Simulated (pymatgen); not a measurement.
# Reading strain from powder lines: CaC₂

CaC₂ (space group R3̄m, No. 166), a = 3.889 Å and c = 11.862 Å (computed by DFT). Kinematic patterns for Cu Kα₁ radiation (1.5406 Å), computed for this cell and for copies with all axes scaled by −2.0 % and +2.0 %.

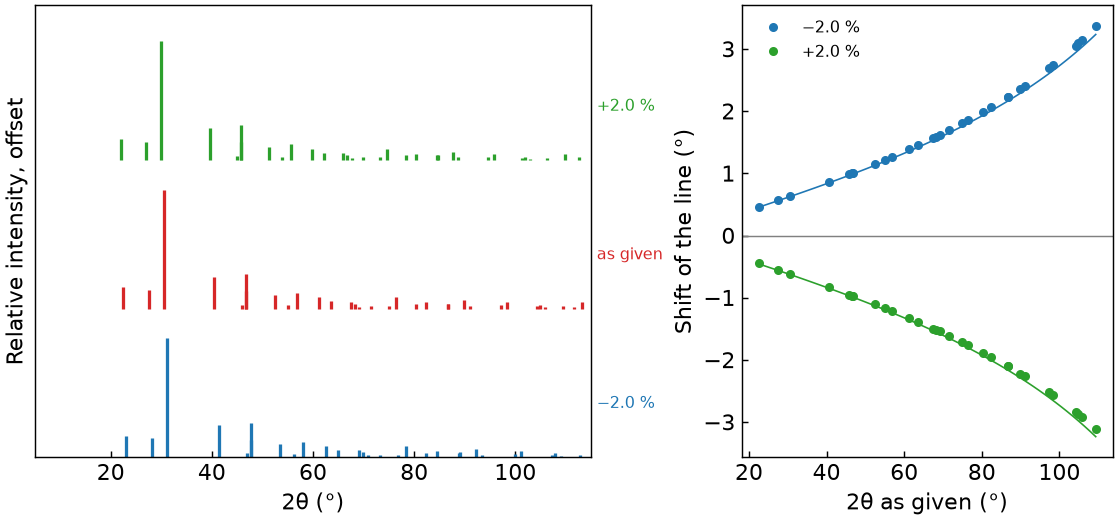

When every axis shrinks by 2.0 %, (003) at 22.47° moves by 0.46° and (223) at 109.35° by 3.37°. Differentiating Bragg's law gives Δ(2θ) = −2 tan θ · Δd/d (the curves on the right), so the same strain shifts lines at high angles most. That's why lattice constants are best taken from them. The run says nothing on whether this crystal structure is the stable one.

Measured cost of the runs behind these results (pymatgen, X-ray powder pattern, CaC2): 3 runs, 1.4 to 1.5 s each, on 1 thread of Arm Neoverse V1, shared host.
